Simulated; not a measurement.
Molecular dynamics, with input and output: B2Si

System: B2Si.
Method: RKS BLYP/def2-SVP.

The geometry comes from this level: r2SCAN-D4/def2-TZVP. Figures and captions count atoms from 1; the log counts them from 0 in places.

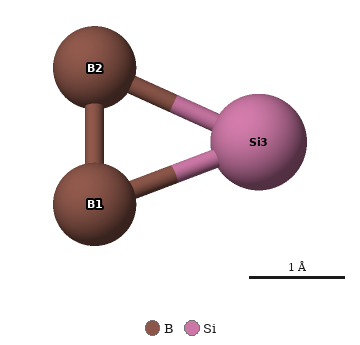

*The starting structure (ball-and-stick view, seen at a tilt; atoms are numbered from 1 in the order of the input).*

Bond lengths as drawn: B–B 1.51 Å and B–Si 1.90 Å.

Input:
```yaml
crystal:
  periodic: [false, false, false]
  atoms:
    - {symbol: B, position_ang: [0.028393, 0.855917, 0.415395]}
    - {symbol: B, position_ang: [-0.645680, 0.085164, -0.694117]}
    - {symbol: Si, position_ang: [0.617287, -0.941081, 0.278721]}
basis:
  gaussian: {orbitals: def2-SVP}
hamiltonian: {xc: {name: BLYP}}
md: {timestep: 1 fs, n_steps: 15, ensemble: nvt_nose_hoover, temperature: 700, initial_velocities: maxwell_boltzmann, seed: 504}
scf: {omitted_lower_state_checks: [starts]}
```

Launched with:
```bash
dft run in.yaml --threads 4 --pin off --events-out ev --progress --plain --max-ram 3916MiB
```

What the program printed:
```
Functional definition: BLYP
  name "BLYP"
  cite "Becke, Phys. Rev. A 38, 3098 (1988) doi:10.1103/PhysRevA.38.3098"
  cite "Lee, Yang & Parr, Phys. Rev. B 37, 785 (1988) doi:10.1103/PhysRevB.37.785"
  parameter beta = 0.0042
  parameter a = 0.04918
  parameter b = 0.132
  parameter c = 0.2533
  parameter d = 0.349
  exchange = b88_x(beta = beta)
  correlation = lyp_c(a = a, b = b, c = c, d = d)
these checks for a lower state are left out or cut short: starts
504 factors; their error is unknown
mean field evaluation 1: about -9210.3699 eV, gradient 4.9e1 eV
mean field evaluation 2: about -9150.2961 eV, gradient 1.2e2 eV
mean field evaluation 4: about -9216.9109 eV, gradient 2.5e1 eV
mean field evaluation 8: about -9220.1193 eV, gradient 1.4e-1 eV
mean field evaluation 16: about -9220.0805 eV, gradient 6.8e-5 eV
mean field -9220.08054271 eV, -338.8317103494 hartree, gradient 6.8e-5 eV, S^2 0.000000; 0 other end points of the search recorded, 0 dependent functions left out
the calculation of the forces begins
reference -9220.08078054 eV, -338.8317190897 hartree; 12, 12 occupied and 34, 34 virtual orbitals, 504 factors
md step     0: t =     0.00 fs  T =   700.0 K  F+E_penalty+E_count = -9220.08054271 eV  E_kin = 0.090482 eV  conserved = -9219.99006071 eV  (26 SCF iters)
these checks for a lower state are left out or cut short: starts, cluster_reference, orbital_swaps, neighbouring_geometries, increment
504 factors; their error is unknown
mean field -9220.09008729 eV, -338.8320611065 hartree, gradient 3.7e-6 eV, S^2 0.000000; 0 other end points of the search recorded, 0 dependent functions left out
[... from here on the field's lines of each further geometry are left out, up to the last ...]
md step     1: t =     1.00 fs  T =   773.4 K  F+E_penalty+E_count = -9220.09008729 eV  E_kin = 0.099973 eV  conserved = -9219.99011421 eV  (31 SCF iters)
md step     2: t =     2.00 fs  T =   777.7 K  F+E_penalty+E_count = -9220.09057817 eV  E_kin = 0.100524 eV  conserved = -9219.99005189 eV  (31 SCF iters)
md step     3: t =     3.00 fs  T =   717.6 K  F+E_penalty+E_count = -9220.08267750 eV  E_kin = 0.092761 eV  conserved = -9219.98991011 eV  (31 SCF iters)
md step     4: t =     4.00 fs  T =   608.2 K  F+E_penalty+E_count = -9220.06835514 eV  E_kin = 0.078616 eV  conserved = -9219.98972885 eV  (31 SCF iters)
md step     5: t =     5.00 fs  T =   469.8 K  F+E_penalty+E_count = -9220.05028215 eV  E_kin = 0.060729 eV  conserved = -9219.98954129 eV  (31 SCF iters)
md step     6: t =     6.00 fs  T =   324.3 K  F+E_penalty+E_count = -9220.03130492 eV  E_kin = 0.041925 eV  conserved = -9219.98937090 eV  (31 SCF iters)
md step     7: t =     7.00 fs  T =   192.0 K  F+E_penalty+E_count = -9220.01406032 eV  E_kin = 0.024824 eV  conserved = -9219.98923190 eV  (31 SCF iters)
md step     8: t =     8.00 fs  T =    89.7 K  F+E_penalty+E_count = -9220.00072994 eV  E_kin = 0.011599 eV  conserved = -9219.98913184 eV  (31 SCF iters)
md step     9: t =     9.00 fs  T =    29.6 K  F+E_penalty+E_count = -9219.99290009 eV  E_kin = 0.003830 eV  conserved = -9219.98907433 eV  (26 SCF iters)
md step    10: t =    10.00 fs  T =    18.8 K  F+E_penalty+E_count = -9219.99148907 eV  E_kin = 0.002435 eV  conserved = -9219.98906102 eV  (24 SCF iters)
md step    11: t =    11.00 fs  T =    59.0 K  F+E_penalty+E_count = -9219.99671074 eV  E_kin = 0.007629 eV  conserved = -9219.98909300 eV  (25 SCF iters)
md step    12: t =    12.00 fs  T =   146.3 K  F+E_penalty+E_count = -9220.00805592 eV  E_kin = 0.018910 eV  conserved = -9219.98917082 eV  (31 SCF iters)
md step    13: t =    13.00 fs  T =   271.2 K  F+E_penalty+E_count = -9220.02428991 eV  E_kin = 0.035054 eV  conserved = -9219.98929359 eV  (31 SCF iters)
md step    14: t =    14.00 fs  T =   418.8 K  F+E_penalty+E_count = -9220.04347988 eV  E_kin = 0.054140 eV  conserved = -9219.98945712 eV  (31 SCF iters)
the calculation of the forces begins
reference -9220.06332053 eV, -338.8310774460 hartree; 12, 12 occupied and 34, 34 virtual orbitals, 504 factors
these checks for a lower state are left out or cut short: starts
504 factors; their error is unknown
mean field -9220.06308244 eV, -338.8310686963 hartree, gradient 2.4e-5 eV, S^2 0.000000; 0 other end points of the search recorded, 0 dependent functions left out
the calculation of the forces begins
reference -9220.06332053 eV, -338.8310774460 hartree; 12, 12 occupied and 34, 34 virtual orbitals, 504 factors
md step    15: t =    15.00 fs  T =   569.7 K  F+E_penalty+E_count = -9220.06308244 eV  E_kin = 0.073638 eV  conserved = -9219.98965071 eV  (13 SCF iters)
```

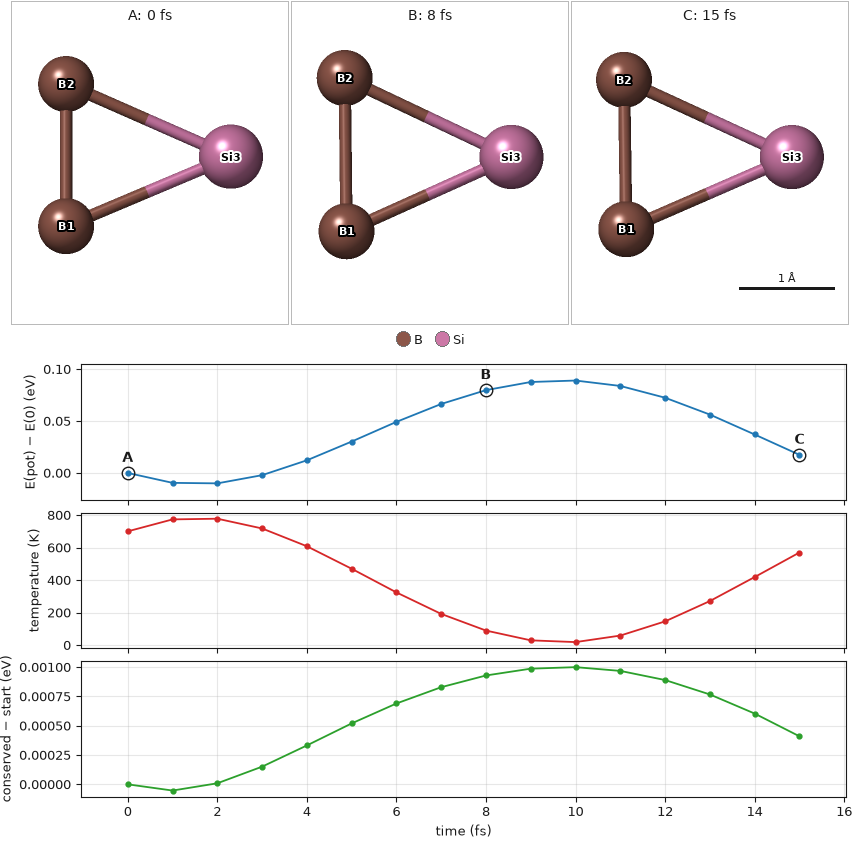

*Frames of the molecular dynamics (ball-and-stick, seen on its broad side) above the curves, on which the letters mark them.*

The trajectory kept here has 16 frames over 15 fs. The temperature starts at 700 K, ranges from 19 to 778 K and averages 200 K over the second half. The potential energy ends 0.017 eV above its first value. The conserved quantity stays within 0.0011 eV. After an unweighted best fit of the last frame on the first, the root-mean-square displacement is 0.03 Å.

```
Total energy: -9220.06332053 eV, -338.8310774460 hartree
Atom 0 at     0.043463     0.872069     0.439716 Å, force    -0.557970    -0.440789    -0.830118 eV/Å
Atom 1 at    -0.677640     0.081688    -0.731918 Å, force     0.671695     0.445619     0.961252 eV/Å
Atom 2 at     0.623788    -0.945960     0.283909 Å, force    -0.113725    -0.004830    -0.131134 eV/Å
Dipole moment:     0.139338    -0.222913     0.058220 e Å
Checks for a lower state left out: starts
```

Trajectory as extended XYZ (Å, eV, eV/Å), 16 frames, from step=0 to step=15:
```
3
Properties=species:S:1:pos:R:3:forces:R:3 step=0 time_fs=0.0 energy=-9220.08054 temperature=700.0
B     0.0284    0.8559    0.4154    0.1807   0.6473   0.4947
B    -0.6457    0.0852   -0.6941   -0.5110  -0.1437  -0.6439
Si    0.6173   -0.9411    0.2787    0.3303  -0.5035   0.1491
3
Properties=species:S:1:pos:R:3:forces:R:3 step=1 time_fs=1.0 energy=-9220.09009 temperature=773.4
B     0.0329    0.8592    0.4220   -0.0365   0.3757   0.1268
B    -0.6509    0.0815   -0.7017   -0.2428   0.0743  -0.2420
Si    0.6176   -0.9409    0.2791    0.2793  -0.4500   0.1153
3
Properties=species:S:1:pos:R:3:forces:R:3 step=2 time_fs=2.0 energy=-9220.09058 temperature=777.7
B     0.0373    0.8629    0.4287   -0.2355   0.1164  -0.2150
B    -0.6564    0.0779   -0.7095    0.0135   0.2696   0.1360
Si    0.6180   -0.9410    0.2795    0.2220  -0.3859   0.0790
3
Properties=species:S:1:pos:R:3:forces:R:3 step=3 time_fs=3.0 energy=-9220.08268 temperature=717.6
B     0.0416    0.8667    0.4352   -0.4089  -0.1193  -0.5172
B    -0.6618    0.0745   -0.7172    0.2472   0.4351   0.4751
Si    0.6184   -0.9411    0.2800    0.1618  -0.3158   0.0421
3
Properties=species:S:1:pos:R:3:forces:R:3 step=4 time_fs=4.0 energy=-9220.06835 temperature=608.2
B     0.0455    0.8703    0.4412   -0.5537  -0.3249  -0.7734
B    -0.6671    0.0715   -0.7245    0.4521   0.5688   0.7674
Si    0.6189   -0.9414    0.2805    0.1016  -0.2440   0.0060
3
Properties=species:S:1:pos:R:3:forces:R:3 step=5 time_fs=5.0 energy=-9220.05028 temperature=469.8
B     0.0489    0.8737    0.4466   -0.6697  -0.4973  -0.9822
B    -0.6719    0.0690   -0.7311    0.6256   0.6716   1.0101
Si    0.6195   -0.9417    0.2809    0.0442  -0.1743  -0.0280
3
Properties=species:S:1:pos:R:3:forces:R:3 step=6 time_fs=6.0 energy=-9220.03131 temperature=324.3
B     0.0517    0.8766    0.4511   -0.7586  -0.6359  -1.1450
B    -0.6762    0.0672   -0.7368    0.7669   0.7461   1.2037
Si    0.6201   -0.9421    0.2814   -0.0083  -0.1102  -0.0587
3
Properties=species:S:1:pos:R:3:forces:R:3 step=7 time_fs=7.0 energy=-9220.01406 temperature=192.0
B     0.0538    0.8790    0.4545   -0.8225  -0.7413  -1.2646
B    -0.6798    0.0659   -0.7414    0.8766   0.7954   1.3502
Si    0.6206   -0.9426    0.2818   -0.0541  -0.0542  -0.0856
3
Properties=species:S:1:pos:R:3:forces:R:3 step=8 time_fs=8.0 energy=-9220.00073 temperature=89.7
B     0.0552    0.8807    0.4568   -0.8638  -0.8144  -1.3443
B    -0.6826    0.0654   -0.7448    0.9558   0.8226   1.4522
Si    0.6212   -0.9430    0.2823   -0.0919  -0.0082  -0.1079
3
Properties=species:S:1:pos:R:3:forces:R:3 step=9 time_fs=9.0 energy=-9219.99290 temperature=29.6
B     0.0558    0.8817    0.4580   -0.8844  -0.8562  -1.3863
B    -0.6845    0.0657   -0.7469    1.0054   0.8299   1.5117
Si    0.6217   -0.9435    0.2826   -0.1210   0.0263  -0.1255
3
Properties=species:S:1:pos:R:3:forces:R:3 step=10 time_fs=10.0 energy=-9219.99149 temperature=18.8
B     0.0556    0.8819    0.4579   -0.8850  -0.8673  -1.3920
B    -0.6856    0.0667   -0.7476    1.0260   0.8185   1.5300
Si    0.6222   -0.9439    0.2830   -0.1410   0.0488  -0.1381
3
Properties=species:S:1:pos:R:3:forces:R:3 step=11 time_fs=11.0 energy=-9219.99671 temperature=59.0
B     0.0546    0.8813    0.4565   -0.8658  -0.8476  -1.3613
B    -0.6857    0.0684   -0.7470    1.0176   0.7884   1.5070
Si    0.6226   -0.9444    0.2833   -0.1518   0.0592  -0.1457
3
Properties=species:S:1:pos:R:3:forces:R:3 step=12 time_fs=12.0 energy=-9220.00806 temperature=146.3
B     0.0529    0.8800    0.4539   -0.8257  -0.7964  -1.2929
B    -0.6849    0.0708   -0.7451    0.9794   0.7386   1.4414
Si    0.6230   -0.9448    0.2835   -0.1538   0.0578  -0.1485
3
Properties=species:S:1:pos:R:3:forces:R:3 step=13 time_fs=13.0 energy=-9220.02429 temperature=271.2
B     0.0504    0.8779    0.4502   -0.7628  -0.7124  -1.1840
B    -0.6833    0.0738   -0.7418    0.9102   0.6668   1.3307
Si    0.6233   -0.9452    0.2837   -0.1474   0.0456  -0.1468
3
Properties=species:S:1:pos:R:3:forces:R:3 step=14 time_fs=14.0 energy=-9220.04348 temperature=418.8
B     0.0472    0.8753    0.4454   -0.6745  -0.5943  -1.0310
B    -0.6808    0.0775   -0.7374    0.8081   0.5703   1.1718
Si    0.6236   -0.9456    0.2838   -0.1336   0.0240  -0.1408
3
Properties=species:S:1:pos:R:3:forces:R:3 step=15 time_fs=15.0 energy=-9220.06308 temperature=569.7
B     0.0435    0.8721    0.4397   -0.5580  -0.4408  -0.8301
B    -0.6776    0.0817   -0.7319    0.6717   0.4456   0.9613
Si    0.6238   -0.9460    0.2839   -0.1137  -0.0048  -0.1311
```

Key numbers:

| quantity | value |
| --- | --- |
| outcome | finished |
| mean temperature over the second half | 200 K |
| trajectory | 15 steps, 15 fs |
| ensemble | nvt_nose_hoover |
| temperature in the input | 700 K |
| time step | 1 fs |
| potential energy (last step) | −9220.0633 eV |
| SCF solution under orbital rotations (last step) | stable |
| largest force (length of the vector) (last step) | 1.254 eV/Å |
| dipole moment (last step) | 1.29 D |
| hardware | 4 threads of Arm Neoverse N1, 23 GiB of memory available, shared host |
| wall time | 5.5 s (CPU time 17 s) |
| peak memory | 0.23 GiB |

Remarks:

So short a trajectory is not equilibrated. The mean temperature stays far from the 700 K of the thermostat over the second half: the run isn't equilibrated.
